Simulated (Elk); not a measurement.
# Collinear magnetic orders of CmSi2 with Elk

Wanted: the moments of CmSi2 and the energy of each order that was tried.

Calculated with Elk 11.2.3 (patched build); LDA (Perdew-Wang) with U = 5.50 eV, J = 0.50 eV on Cm f; all-electron APW+lo, Dirac cores, scalar-relativistic bands.

### 1. The starting structure

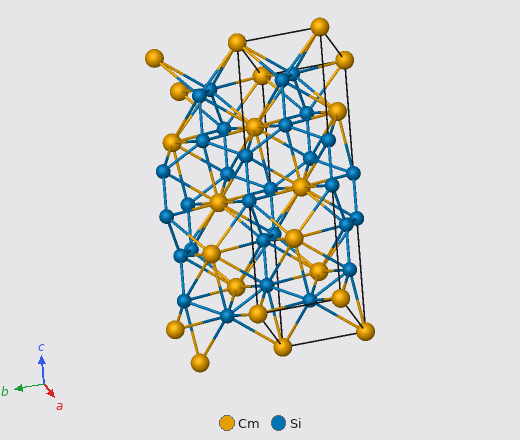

The starting structure, seen from a free direction (curium orange, silicon blue). 1×2×1 cells are drawn. This picture shows the conventional cell, with its axes. Some periodic images of atoms are drawn too.

### 2. Start 1: ferro ++

The parallel start comes first: it fits the smallest cell, keeps the most symmetry and shows whether parallel moments form. A Hubbard U of customary size acts on the open shell; it was not fitted to this crystal.

Moments are seeded by fields in the spheres (the last three columns under atoms), set against the wanted direction and reduced each loop.

File elk.in:

```
tasks
  0
  33
  73

xctype
  3

rgkmax
  7.0

nempty
  8

swidth
  0.001

reducebf
  0.7

epsengy
  1e-05

maxscl
  150

lmaxi
  3

spinpol
  .true.

sppath
  './'

avec
  -3.74449231595 3.74449231595 12.96352121493
  3.74449231595 -3.74449231595 12.96352121493
  3.74449231595 3.74449231595 -12.96352121493

atoms
  2
  'Cm.in'
  2
  0.0000000000 0.0000000000 0.0000000000   0.000000 0.000000 -0.750000
  0.7500000000 0.2500000000 0.5000000000   0.000000 0.000000 -0.750000
  'Si.in'
  4
  0.4170000000 0.4170000000 0.0000000000   0.000000 0.000000 0.000000
  0.1670000000 0.6670000000 0.5000000000   0.000000 0.000000 0.000000
  0.3330000000 0.8330000000 0.5000000000   0.000000 0.000000 0.000000
  0.5830000000 0.5830000000 0.0000000000   0.000000 0.000000 0.000000

ngridk
  8 8 8

dft+u
  1 1
  1 3 0.202121 0.018375

plot3d
  0 0 0
  1 0 0
  0 1 0
  0 0 1
  38 38 38
```

On the command line:

```bash
OMP_NUM_THREADS=4 elk
```

Numbers of over 12 decimals in the logs are rounded to 6 here.

The program printed:

```text
Warning(init1): few empty states an atom for a second variation :    8.000000000
 they are its basis, with spin, DFT+U, afieldc (12 by default), in Hartree-Fock and RDMFT; 30 and more for pressures
Warning(gndstate): core states of species 2 leak from the muffin-tin :   0.2038540143E-02
Warning(gndstate): forces or DFT+U at lmaxo under 8 : 6
  [figures from our tests cut]: type lmaxo 8 and lmaxapw 10

--- INFO.OUT ---
┌─────────────────────────┐
│ Elk code version 11.2.3 │
└─────────────────────────┘

All units are atomic (Hartree, Bohr, etc.)

┌─────────────────────────────────────────────────┐
│ Ground-state run starting from atomic densities │
└─────────────────────────────────────────────────┘

Lattice vectors :
  -3.744492316       3.744492316       12.96352121
   3.744492316      -3.744492316       12.96352121
   3.744492316       3.744492316      -12.96352121

Reciprocal lattice vectors :
 -0.1586137234E-16  0.8389902792      0.2423409968
  0.8389902792     -0.1586137234E-16  0.2423409968
  0.8389902792      0.8389902792      0.3548935259E-18

Unit cell volume      :    727.0576719
Brillouin zone volume :   0.3411699278

Muffin-tin inner radius fraction :   0.1000000000E-01

Nuclei treated as point charges

Species : 1 (Cm)
 parameters loaded from : Cm.in
 name : curium
 nuclear charge    :   -96.00000000
 electronic charge :    96.00000000
 atomic mass :    450253.4561
 muffin-tin radius :    3.000000000
 number of radial points in muffin-tin :    797
 inner part over the whole radius :   0.9819647586E-02
 number on inner part of muffin-tin    :    574
 approximate nuclear radius :   0.1109296213E-03
 number of mesh points to nuclear radius :    305
 atomic positions (lattice), magnetic fields (Cartesian) :
  1 :   0.12500000  0.37500000  0.25000000    0.00000000  0.00000000 -0.75000000
  2 :  -0.12500000 -0.37500000 -0.25000000    0.00000000  0.00000000 -0.75000000

Species : 2 (Si)
 parameters loaded from : Si.in
 name : silicon
 nuclear charge    :   -14.00000000
 electronic charge :    14.00000000
 atomic mass :    51196.73458
 muffin-tin radius :    2.126944522
 number of radial points in muffin-tin :    397
 inner part over the whole radius :   0.9624924325E-02
 number on inner part of muffin-tin    :    276
 approximate nuclear radius :   0.5963282101E-04
 number of mesh points to nuclear radius :    124
 atomic positions (lattice), magnetic fields (Cartesian) :
  1 :  -0.45800000 -0.20800000  0.25000000    0.00000000  0.00000000  0.00000000
  2 :   0.29200000  0.04200000 -0.25000000    0.00000000  0.00000000  0.00000000
  3 :   0.45800000  0.20800000 -0.25000000    0.00000000  0.00000000  0.00000000
  4 :  -0.29200000 -0.04200000  0.25000000    0.00000000  0.00000000  0.00000000

Total number of atoms per unit cell :    6
Total muffin-tin volume :    387.4139918
 ratio of muffin-tin to unit cell volume :   0.5328518035

Spin treatment :
 spin-polarised
 global magnetic field (Cartesian) :    0.000000000       0.000000000       0.000000000
 collinear magnetisation in z-direction

Number of Bravais lattice symmetries :   16
Number of crystal symmetries         :   16
Crystal has inversion symmetry
Real symmetric eigensolver will be used

k-point grid :      8     8     8
k-point offset :    0.000000000       0.000000000       0.000000000
k-point set is reduced with full crystal symmetry group
Total number of k-points :       59

Muffin-tin radius times maximum |G+k| :    7.000000000
 using average radius
Maximum |G+k| for APW functions       :    2.894998790
Maximum (1/2)|G+k|²                   :    4.190508996
Maximum |G| for potential and density :    12.00000000
Constant for pseudocharge density :    9
 order of it for each species :   16  16
 order of it for pair densities of each species (exact exchange by exxq0 0: 16) :   15   6
Radial integration step length :    1

G-vector grid sizes :     54    54    54
Number of G-vectors :    21189

Maximum angular momentum used for
 APW functions            :    8
 outer part of muffin-tin :    6
 inner part of muffin-tin :    3

Total nuclear charge    :   -248.0000000
Total core charge       :    196.0000000
Total valence charge    :    52.00000000
Total excess charge     :    0.000000000
Total electronic charge :    248.0000000

Effective Wigner radius, rₛ :   0.8878566607

Number of empty states         :     48
Total number of valence states :    150
Total number of core states    :    196

Third-order local-orbitals added for an l without core states : T
Total number of local-orbitals :     70

Exchange-correlation functional :      3     0     0
 Perdew-Wang/Ceperley-Alder, Phys. Rev. B 45, 13244 (1992)
 gradient requirement :    0
 local density approximation (LDA)

DFT+U calculation
 fully localised limit (FLL)
 see Phys. Rev. B 52, R5467 (1995)
 species : 1 (Cm), l = 3, U =   0.20212100, J =   0.01837500

Smearing type :    3
 Fermi-Dirac
Smearing width :   0.1000000000E-02
Effective electronic temperature (K) :    315.7750248

Mixing type :    3
 Broyden mixing, J. Phys. A: Math. Gen. 17, L317 (1984)

Kohn-Sham potential initialised from atomic data

┌──────────────────────────────┐
│ Self-consistent loop started │
└──────────────────────────────┘

┌─────────────────┐
│ Loop number : 1 │
└─────────────────┘

Energies :
 Fermi                       :     0.240186
 sum of occupied eigenvalues :     -40347.707267025
 electron kinetic            :      80062.938965674
 core electron kinetic       :      79662.863787516
 Coulomb                     :     -142836.82860615
 Coulomb potential           :     -119004.11930276
 nuclear-nuclear             :     -4402.8592507319
 electron-nuclear            :     -157935.93064879
 Hartree                     :      19501.961293374
 Madelung                    :     -83334.768954771
 xc potential                :     -1405.7450150344
 xc effective B-field        :    -0.792095
 external B-field            :      0.000000
 exchange                    :     -1060.6975391343
 correlation                 :     -24.853334060195
 DFT+U                       :      1.139855
 electron entropic           :    -0.27955235615954E-03
 total energy                :     -63858.300938515
 (external B-field energy excluded from total)

Density of states at Fermi energy :    86.06160032
 (states/Hartree/unit cell)

Estimated indirect band gap :   0.2685988737E-03
 from k-point 5 to k-point 1
Estimated direct band gap   :   0.2283425559E-02
 at k-point 54

Charges :
 core                        :    196.0000000
 valence                     :    52.00000000
 interstitial                :    10.29701858
 muffin-tins (core leakage)
  species : 1 (Cm)
[...]
core electron kinetic       :      79640.980769624
 Coulomb                     :     -142842.25558177
 Coulomb potential           :     -118992.02442120
 nuclear-nuclear             :     -4402.8592507319
 electron-nuclear            :     -157958.84808629
 Hartree                     :      19519.451755249
 Madelung                    :     -83346.243371174
 xc potential                :     -1399.8695493264
 xc effective B-field        :    -0.900171
 external B-field            :      0.000000
 exchange                    :     -1061.0989480692
 correlation                 :     -24.854462115422
 DFT+U                       :      1.220971
 electron entropic           :    -0.25585781613218E-03
 total energy                :     -63883.262125585
 (external B-field energy excluded from total)

Density of states at Fermi energy :    79.96001710
 (states/Hartree/unit cell)

Estimated indirect band gap :   0.2019489127E-03
 from k-point 19 to k-point 11
Estimated direct band gap   :   0.3508361181E-02
 at k-point 6

Charges :
 core                        :    196.0000000
 valence                     :    52.00000000
 interstitial                :    10.14170529
 muffin-tins (core leakage)
  species : 1 (Cm)
   atom 1                    :    94.27068125     (  0.3415127591E-04)
   atom 2                    :    94.27068125     (  0.3415127591E-04)
  species : 2 (Si)
   atom 1                    :    12.32923305     (  0.2122957471E-02)
   atom 2                    :    12.32923305     (  0.2122957471E-02)
   atom 3                    :    12.32923305     (  0.2122957471E-02)
   atom 4                    :    12.32923305     (  0.2122957471E-02)
 total in muffin-tins        :    237.8582947
 total calculated charge     :    247.9912762
 total charge                :    248.0000000
 error                       :   0.8723759595E-02

Moments :
 interstitial                :   0.1992895922
 muffin-tins
  species : 1 (Cm)
   atom 1                    :    6.838898611
   atom 2                    :    6.838898611
  species : 2 (Si)
   atom 1                    :  -0.3995266885E-01
   atom 2                    :  -0.3995266885E-01
   atom 3                    :  -0.3995266885E-01
   atom 4                    :  -0.3995266885E-01
 total in muffin-tins        :    13.51798655
 total moment                :    13.71727614

RMS change in Kohn-Sham potential (target) :    4.184010733     (  0.1000000000E-05)
Absolute change in total energy (target)   :    24.96118707     (  0.1000000000E-04)

[... loops 3 to 28 left out ...]

┌──────────────────┐
│ Loop number : 29 │
└──────────────────┘

Energies :
 Fermi                       :     0.376114
 sum of occupied eigenvalues :     -40331.485084318
 electron kinetic            :      80085.025041218
 core electron kinetic       :      79670.404994539
 Coulomb                     :     -142857.99784072
 Coulomb potential           :     -118973.84364449
 nuclear-nuclear             :     -4402.8592507319
 electron-nuclear            :     -158008.72263963
 Hartree                     :      19553.584049642
 Madelung                    :     -83371.076018472
 xc potential                :     -1441.7425930992
 xc effective B-field        :    -0.923886
 external B-field            :      0.000000
 exchange                    :     -1061.6845411488
 correlation                 :     -24.865378798499
 DFT+U                       :      1.244068
 electron entropic           :    -0.30096141723515E-03
 total energy                :     -63858.278952193
 (external B-field energy excluded from total)

Density of states at Fermi energy :    93.43081287
 (states/Hartree/unit cell)

Estimated indirect band gap :   0.3771992500E-03
 from k-point 14 to k-point 55
Estimated direct band gap   :   0.1492867876E-02
 at k-point 57

Charges :
 core                        :    196.0000000
 valence                     :    52.00000000
 interstitial                :    10.09094044
 muffin-tins (core leakage)
  species : 1 (Cm)
   atom 1                    :    94.52907386     (  0.3141332709E-04)
   atom 2                    :    94.52907386     (  0.3141332709E-04)
  species : 2 (Si)
   atom 1                    :    12.21272796     (  0.2038540125E-02)
   atom 2                    :    12.21272796     (  0.2038540125E-02)
   atom 3                    :    12.21272796     (  0.2038540125E-02)
   atom 4                    :    12.21272796     (  0.2038540125E-02)
 total in muffin-tins        :    237.9090596
 total calculated charge     :    247.9916263
 total charge                :    248.0000000
 error                       :   0.8373675760E-02

Moments :
 interstitial                :   0.1377343942
 muffin-tins
  species : 1 (Cm)
   atom 1                    :    6.909330346
   atom 2                    :    6.909330346
  species : 2 (Si)
   atom 1                    :  -0.5154463730E-01
   atom 2                    :  -0.5154463730E-01
   atom 3                    :  -0.5154463730E-01
   atom 4                    :  -0.5154463730E-01
 total in muffin-tins        :    13.61248214
 total moment                :    13.75021654

RMS change in Kohn-Sham potential (target) :   0.4094446954E-06 (  0.1000000000E-05)
Absolute change in total energy (target)   :   0.7437498425E-05 (  0.1000000000E-04)

Convergence targets achieved

┌──────────────────┐
│ Loop number : 30 │
└──────────────────┘

Energies :
 Fermi                       :     0.376114
 sum of occupied eigenvalues :     -40331.485045061
 electron kinetic            :      80085.025074815
 core electron kinetic       :      79670.405019486
 Coulomb                     :     -142857.99782518
 Coulomb potential           :     -118973.84366174
 nuclear-nuclear             :     -4402.8592507319
 electron-nuclear            :     -158008.72259321
 Hartree                     :      19553.584018769
 Madelung                    :     -83371.075994307
 xc potential                :     -1441.7425727457
 xc effective B-field        :    -0.923884
 external B-field            :      0.000000
 exchange                    :     -1061.6845393708
 correlation                 :     -24.865379021367
 DFT+U                       :      1.244068
 electron entropic           :    -0.30094807120135E-03
 total energy                :     -63858.278901799
 (external B-field energy excluded from total)

Density of states at Fermi energy :    93.42587575
 (states/Hartree/unit cell)

Estimated indirect band gap :   0.3770904807E-03
 from k-point 14 to k-point 55
Estimated direct band gap   :   0.1493012847E-02
 at k-point 57

Charges :
 core                        :    196.0000000
 valence                     :    52.00000000
 interstitial                :    10.09094052
 muffin-tins (core leakage)
  species : 1 (Cm)
   atom 1                    :    94.52907342     (  0.3141333919E-04)
   atom 2                    :    94.52907342     (  0.3141333919E-04)
  species : 2 (Si)
   atom 1                    :    12.21272816     (  0.2038540143E-02)
   atom 2                    :    12.21272816     (  0.2038540143E-02)
   atom 3                    :    12.21272816     (  0.2038540143E-02)
   atom 4                    :    12.21272816     (  0.2038540143E-02)
 total in muffin-tins        :    237.9090595
 total calculated charge     :    247.9916263
 total charge                :    248.0000000
 error                       :   0.8373677714E-02

Moments :
 interstitial                :   0.1377203686
 muffin-tins
  species : 1 (Cm)
   atom 1                    :    6.909316990
   atom 2                    :    6.909316990
  species : 2 (Si)
   atom 1                    :  -0.5154468996E-01
   atom 2                    :  -0.5154468996E-01
   atom 3                    :  -0.5154468996E-01
   atom 4                    :  -0.5154468996E-01
 total in muffin-tins        :    13.61245522
 total moment                :    13.75017559

┌──────────────────────────────┐
│ Self-consistent loop stopped │
└──────────────────────────────┘

Warning : core states of species 2 leak from the muffin-tin :   0.2038540143E-02

Warning : forces or DFT+U at lmaxo under 8 : 6

Wrote STATE.OUT
```

The job ended after 7.2 min (4 threads of Arm Neoverse V2, shared host; peak memory 0.49 GiB; 27 min of CPU time).

Spin moment in the muffin-tin sphere by atom:

```csv
atom,spin moment in the muffin-tin sphere (μB)
Cm1,6.91
Cm2,6.91
Si3,-0.05
Si4,-0.05
Si5,-0.05
Si6,-0.05
```

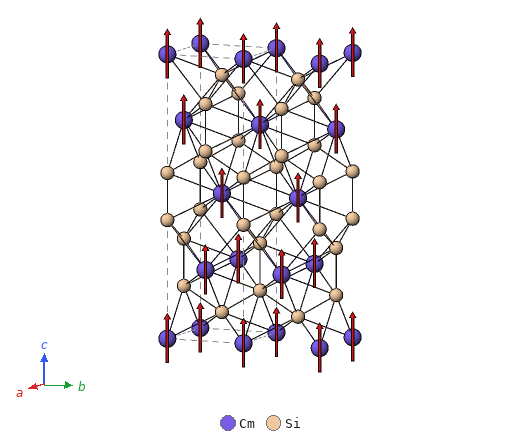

Spin moment in the muffin-tin sphere as arrows, the longest 6.91 μB. Up and down stand for the sign. Arrows give size and sign along the axis of quantisation, drawn up and down the page. 1×2×1 conventional cells are drawn. Some periodic images of atoms are drawn too.

Read from the output:

| Item | Value |
| --- | --- |
| density of states at the Fermi level | 3.433 states/eV/cell |
| moment between the spheres | 0.1377 μB |
| magnetization | 13.75 μB |
| final state | ferromagnetic |

After 30 cycles the largest moment stands at 6.91 μB.

[end of part 1 of 3]

[Logs and program files are shortened in this print: banners, set-up blocks, solver, clock and traceback lines can be left out without a mark of their own.]

[Logs are printed without paths, hosts, clocks, repeated set-up lines and the standing remarks that a program may print on its own settings, such as how far it seeks lower states.]

[Hosts, paths, dates, database ids (printed as entryN), source tags and the programs' standing remarks are cut or masked in the printed files.]

[Where a cell is said to come from a database of computed structures, the database is the Materials Project.]
